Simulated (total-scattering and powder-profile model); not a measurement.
# Reading crystallite size from peak widths: CsI

CsI in the orthorhombic space group Pnma, a = 11.016 Å, b = 5.497 Å and c = 7.825 Å (computed by DFT). The lines were simulated for Cu Kα₁ and Kα₂ radiation with everything equal but the crystallites: large ones, ones of 30 nm and 8 nm, and ones with a microstrain of 0.1 %. The left panel shows the shape that the simulation gives one line, without its neighbours; the right one shows the widths of all lines. All widths are those of the Kα₁ line alone; the Kα₂ line beside it widens the peak that is measured.

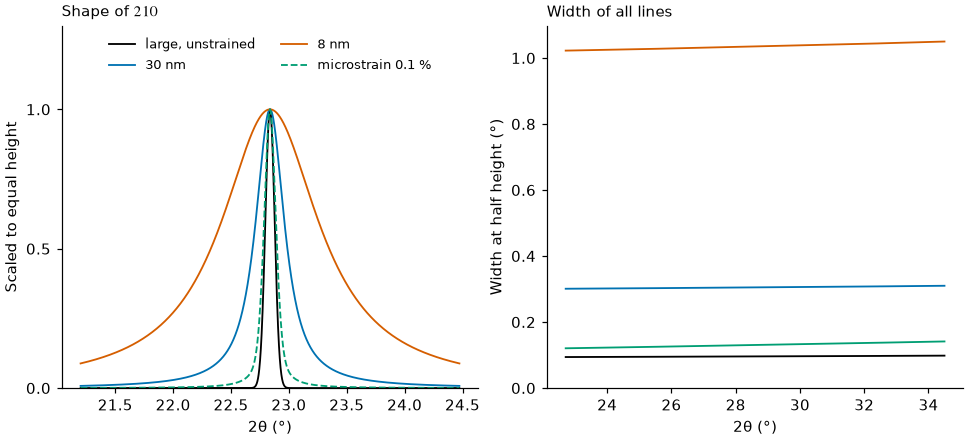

(210) at 22.8° is 0.094° wide for large, unstrained crystallites, which is the instrument's share, and 1.023° for crystallites of 8 nm. Scherrer's formula D = 0.9λ/(β cos θ), with the difference of 0.929° as β, gives 8.7 nm against the 8 nm put in; the two widths don't simply add, since the instrument's part is Gaussian and that of the size Lorentzian. Microstrain, a spread of the lattice constants, broadens lines by 4ε tan θ and so acts most at high angles, while the size broadens them by 1/cos θ, nearly evenly at low angles. That difference tells the two apart. This is not the usual form of CsI, which has the space group Pm3̄m.
